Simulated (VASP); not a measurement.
# InSb: electron bands, by element

InSb in the cubic space group F4̄3m; a = 6.522 Å. Computed with PBEsol in VASP (6 × 6 × 6 k-points). The size of the dots shows how much of each state lies on each element, as shares of the weight projected on atoms.

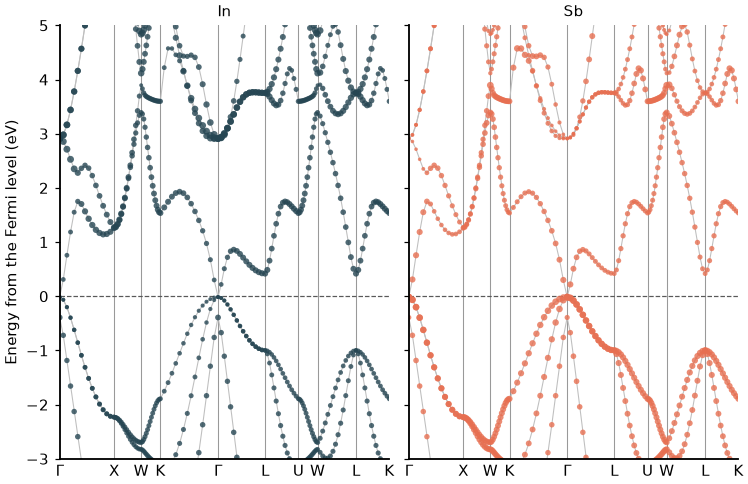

Within 0.3 eV of the Fermi level the states on these lines have 73 % of their weight on Sb and 27 % on In. No spin–orbit coupling is included, which for Sb and In changes the bands noticeably.

Run time: 51 s on 2 MPI ranks of Intel Xeon Platinum 8259CL at 2.50GHz (Skylake/Cascade Lake), shared host (VASP, SCF and bands, PBEsol, InSb, 2 atoms, k-mesh 6×6×6, cutoff 400 eV).
